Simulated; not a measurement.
# Vibrational modes of LaRhSi₃

LaRhSi₃ (space group I4mm, No. 107), a = 4.238 Å and c = 9.798 Å. The arrows show how the atoms move in three of the vibrations at the zone centre; half a period later all arrows turn round. Modes computed with PBEsol by linear response, at the computed lattice constants.

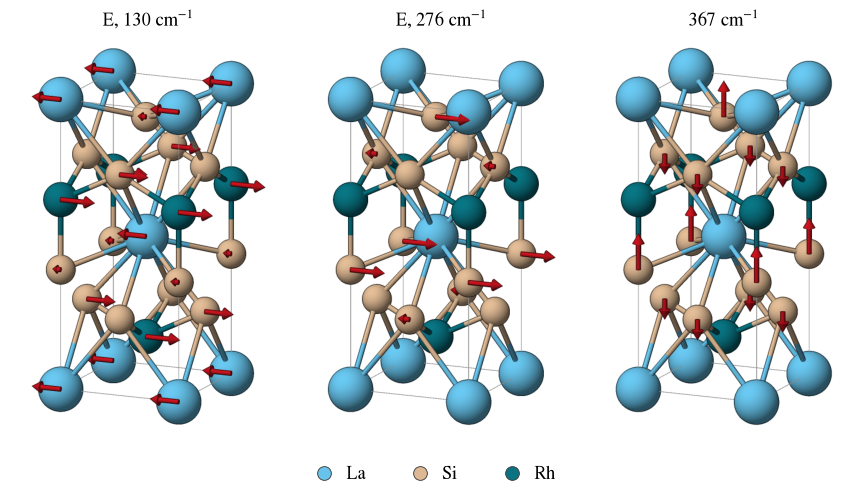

- The E mode at 130 cm⁻¹ is twofold, so the motion can also point elsewhere; in it Rh has 46 % of the kinetic energy.
- The E mode at 276 cm⁻¹ is twofold, so the motion can also point elsewhere; in it Si has 96 % of the kinetic energy.
- The mode at 367 cm⁻¹: Si has 98 % of the kinetic energy.

Measured cost: 6 min on 4 threads of Arm Neoverse V2, shared host (DFPT phonons, PBEsol, LaSi3Rh, 5 atoms, k-mesh 14×14×14, cutoff 420 eV).
